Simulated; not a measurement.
# V_Li in LiF (Fm-3m), charge −1, part 2 of 2

One charge state (−1) of a vacancy in LiF (Fm-3m), run in a cell of 64 host atoms with 1 Li taken out.

Plane-wave PAW DFT, PBEsol; relaxation and single points of a defect supercell at fixed charge in a uniform background.

So far: Starting point; Relaxation, PBEsol.

### 3. Single point

Level of this step: plane-wave PAW DFT, PBEsol; single point of a charged defect supercell on the structure relaxed with PBEsol; PAW set soft_1.

Defect states can disperse in a cell of this size, so the energy is taken again at a 2×2×2 shifted mesh, on the relaxed structure. This run also reports how far each state near the gap is spread.

The sampling is now a 2×2×2 shifted mesh.

The input, qm1.point/input.yaml:

```yaml
crystal:
  checkpoint: "../qm1.relax.run"
  host: checkpoint
total_charge: -1
basis:
  ecutwfc: 420
  xc_grid: 2
hamiltonian:
  xc: pbesol
  pseudopotentials: { kind: paw, paw: { folder: soft_1 }, xc_functional: pbe }
kpoints:
  mp_grid: { grid: [2, 2, 2], shift: [0.5, 0.5, 0.5] }
scf:
  occupations: { method: fermi_dirac, width: 0.01 }
  max_iter: 60
output:
  forces: true
  eigenvalues: true
  charged_corrections:
    epsilon: 2.09
    static_epsilon: 9.46
    defect_position: [0.5, 0.5, 0.5]
  eigenstates: { localisation: true }
  populations: true
  band_densities: [{ bands: [v1, v1] }, { bands: [c1, c1] }]
  write_density: true
  write_potential: true
  volumetric_format: npy
checkpoint:
  read: "../qm1.relax.run"
  write: "../qm1.point.run"
  compress: false
  write_wavefunctions: false
  write_every: 100000
```

On the command line:

```
$ dft run input.yaml --threads 4 --pin off --max-ram 7536MiB --backend cpu --events-out ev --progress --plain --runs-dir out
```

Numbers of over 12 decimals in the logs are rounded to 6 here.

Output:

```text
[...]
crystal.checkpoint: the structure is that of <dir>, a `relax` run, at its step 4: its result, under pbesol at a charge of -1 e; 63 atoms read, 0 with a starting moment; crystal.structure_sha256 for this input is
[...]
Crystal: 63 atoms, lattice volume = 514.534 Å³
Basis set: ecut = 420 eV, 10059 PW (Γ), exchange–correlation on 108×108×108 points (8 copies of the dense FFT grid, shifted against one another)
Bands: 222, of which v1, the nominal top of the filled ones, is band 159 counted from 1 (158 counted from 0)
Symmetry: 1 space group operations
[...]
k-points: 4 of 8 (time reversal used)
[...]
SCF iter   4: F=-31999.264742 eV  HF=-31999.264742 eV  |F-HF|=4.51e-9  |Δ(HF+E_count)|=   1.18e-7  Δρ=5.43e-6  dr2=9.57e-8  ethr=3.14e-11  ⟨swp⟩=8.8  Hψ=5303  notcnv=0
SCF 1 converged in 4 iterations: F = -31999.264742 eV  dr2 = 9.57e-8
[...]
SCF converged after 4 iterations
Free energy (F): -31999.264742 eV
[...]
Internal energy: -31999.264742 eV  (E = F + TS)
E sigma→0 (E₀):  -31999.264742 eV
Fermi energy:    5.643553 eV
[...]
--- Forces (eV/Å), atoms counted from 1 ---
  atom   1  Li     0.00082563     0.00157020     0.00103007
  atom   2  Li    -0.00345894    -0.00426599    -0.00133303
  [... 28 atoms left out ...]
  atom  31  F      0.00791754     0.00049022     0.00117584
  [... 14 atoms left out ...]
  atom  46  F      0.00309020     0.00511880     0.00098876
  [... 3 atoms left out ...]
  atom  50  Li    -0.00171853     0.00270134    -0.00166213
  atom  51  Li     0.00632668    -0.00053784    -0.00662897
  [... 1 atom left out ...]
  atom  53  F      0.00130125    -0.00048294     0.00713648
  [... 4 atoms left out ...]
  atom  58  Li     0.00281682     0.00227417     0.00294831
  atom  59  Li     0.00283970     0.00185863    -0.00244294
  atom  60  F      0.00176303    -0.00199071    -0.00663112
  atom  61  F      0.00269488    -0.00801084    -0.00170006
  atom  62  F     -0.00455694     0.00076148     0.00129166
  [... 1 atom left out ...]
  max |Σ_I F_I| component: 8.40e-5 eV/Å
--- Charged-cell corrections in eV (Makov–Payne, q = -1.000 e, ε = 2.090 of the electrons, 9.460 with the ions) ---
[...]
E_corr1          = +1.219764  (monopole, q²α_M/2εL)
  F Makov-Payne    = n/a  (the rows are of the electrons' constant alone; dft place-levels tells what screens the charge)
[...]
--- Band table (eV) ---
[...]
[... further k-points left out ...]
--- Löwdin populations: 63 sites ---
  site symbol       q [e]
     0     Li      2.2238
     1     Li      2.2234
  [... 28 atoms left out ...]
    30      F      7.7309
  [... 14 atoms left out ...]
    45      F      7.7309
  [... 3 atoms left out ...]
    49     Li      2.2215
    50     Li      2.2214
  [... 1 atom left out ...]
    52      F      7.7309
  [... 4 atoms left out ...]
    57     Li      2.2215
    58     Li      2.2215
    59      F      7.7309
    60      F      7.7309
    61      F      7.7309
  [... 1 atom left out ...]
  spilling = 0.005991 (of n_electrons = 318.000000)
--- Band densities, each state counted as filled ---
  window                                       electrons  max residual (eV)  cut levels
  bands: [v1, v1]                               2.000000             3.2e-9           4
  bands: [c1, c1]                               2.000000             5.1e-5           0
```

It took 33 s on 4 threads of Arm Neoverse V1, shared host; peak memory 2.2 GiB.

Reading the cycles: dr2 is the Hartree energy of the density residual (eV), the measure of convergence; HF is the Harris–Foulkes estimate of the energy, which meets the free energy F at convergence.

Under PBEsol at a 2×2×2 shifted mesh the largest force component on this structure is 0.01 eV/Å.

From eigenstates.tsv, first k-point; energies on the run's zero. The participation number counts the atoms that a state is spread over, of 63; bands count from 0.

```tsv
spin	band	energy (eV)	occupation	participation	largest share on	share
both	153	0.728	2.00	12.8	F60	0.11
both	154	0.781	2.00	27.6	F30	0.04
both	155	0.904	2.00	22.7	F46	0.09
both	156	0.904	2.00	22.7	F31	0.10
both	157	0.945	2.00	11.6	F60	0.14
both	158	0.945	2.00	11.6	F62	0.17
both	159	10.335	0.00	62.7	Li1	0.02
both	160	11.329	0.00	49.9	Li1	0.03
both	161	11.392	0.00	52.3	F15	0.03
both	162	11.393	0.00	52.3	F37	0.03
both	163	11.534	0.00	57.5	Li1	0.03
```

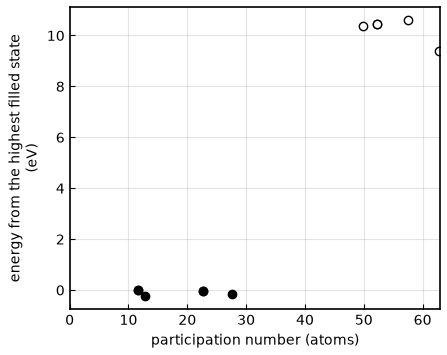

States next to the filling edge at the first k-point: energy against spread. Filled marks are occupied, open marks empty.

Under PBEsol at the first k-point of a 2×2×2 shifted mesh, the highest filled state is spread over 12 of 63 atoms, and the lowest empty one, 9.39 eV above it, is spread over 63 of 63 atoms.

Valence electrons by atom (Löwdin), nearest atoms first, with the excess over far atoms of the same element, which can also hold differences between inequivalent host sites (the log counts sites from 0):

```tsv
atom	distance from the centre (Å)	electrons	excess
F62	2.11	7.731	0.008
F53	2.11	7.731	0.008
F61	2.11	7.731	0.008
F46	2.12	7.731	0.008
F60	2.12	7.731	0.008
F31	2.12	7.731	0.008
Li51	2.74	2.221	-0.002
Li59	2.74	2.221	-0.002
```

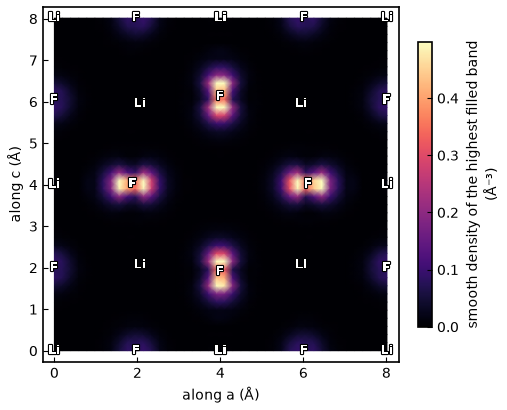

Smooth density of the highest filled band in the ac plane at fractional y = 0.500, through the centre, with atoms of Li and F within 0.45 Å of it.

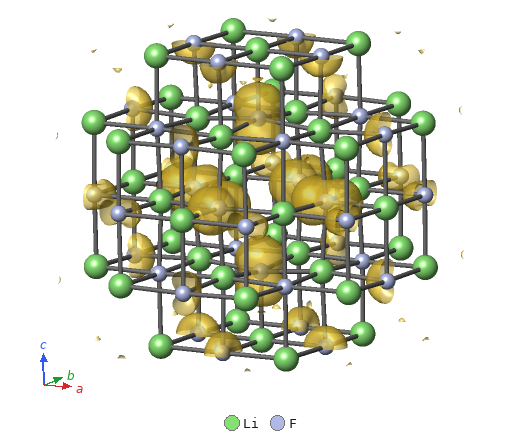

Surface of smooth density of the highest filled band = 0.018 Å⁻³, which holds about 70 % of the integral of its size. Atoms within 5.5 Å of the centre are drawn.

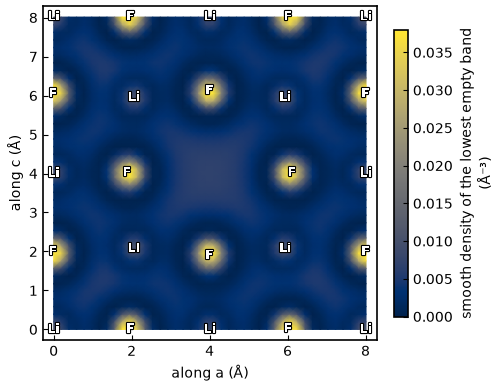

Smooth density of the lowest empty band in the ac plane at fractional y = 0.500, through the centre, with atoms of Li and F within 0.45 Å of it.

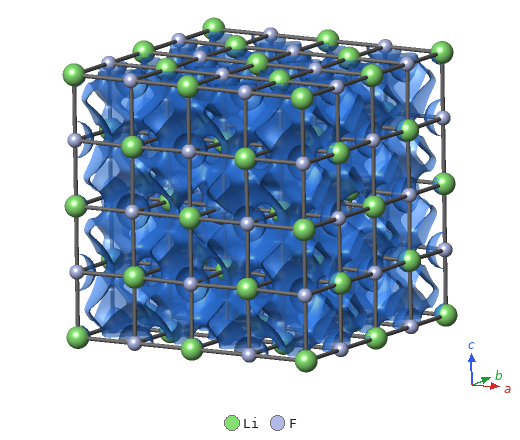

Surface of smooth density of the lowest empty band = 0.0039 Å⁻³, which holds about 70 % of the integral of its size.

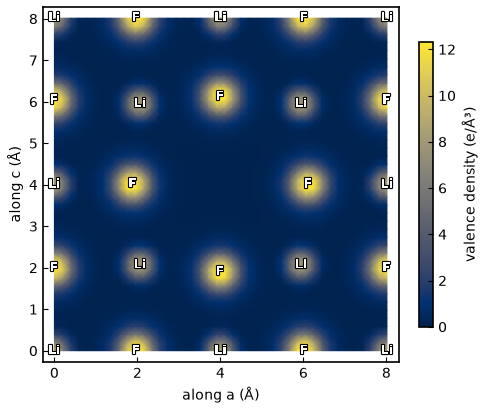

Valence density in the ac plane at fractional y = 0.500, through the centre, with atoms of Li and F within 0.45 Å of it. It is the smooth field of the valence electrons, not physical close to the nuclei.

From the caveats of place-levels on the PBEsol run of this state at a 2×2×2 shifted mesh, each cut to its opening words:

- charge −1: it parts from the run at its places by a charge that spreads by about 2.6 Å along one vector (1.4 Å or more is wide), by its potential at epsilon 2.09, taken [...]

### 4. Outcome

| Item | Value |
| --- | --- |
| charge | −1 |
| total moment | none, the run has no spin polarisation |
| energy gained in the first finished relaxation of this state as set up | 1.14 eV, from the randomly displaced start |
| largest displacement from the ideal sites | 0.11 Å |
| atoms nearest to the centre | F 2.11, F 2.11, F 2.11, F 2.12, F 2.12, F 2.12 Å |
| highest filled state at the first k-point | spread over 12 of 63 atoms |
| lowest empty state at the first k-point | 9.39 eV above it, spread over 63 of 63 atoms |

What this shows: At charge −1 the cell relaxes by 1.14 eV from its start (a figure that depends in part on that start) in its first finished relaxation; after the last one (PBEsol) atoms stand up to 0.11 Å from the ideal sites; at the first k-point the highest filled state is spread over 12 of 63 atoms and the lowest empty one lies 9.39 eV above it. place-levels (PBEsol) holds charge −1 at 0 μB, and puts (0/−1) at 0.26 eV above the valence top, with a gap of 9.06 eV. The energy fell by 1.136 eV from the randomly displaced start; against the sites as typed, F61 ends farthest off, by 0.11 Å, once the mean shift is taken out. Against a neutral run at the same places, place-levels reads the difference in charge as wide (2.61 Å where it is widest against the cell, wide from 1.39 Å); the carrier so read can be that of either run. Limits: the images are only 8.0 Å apart; PBEsol makes the gap too small and tends to spread out bound carriers.

[Logs are printed without paths, hosts, clocks, repeated set-up lines and the standing remarks that a program may print on its own settings, such as how far it seeks lower states.]

[Hosts, paths, dates, database ids (printed as entryN), source tags and the programs' standing remarks are cut or masked in the printed files.]

[A defect's name tells the site on which it was built; relaxed atoms can leave that site.]

[For some hosts the program warned that the k-mesh of the response run may be too coarse for force constants and the static dielectric constant; such warnings are not shown here.]
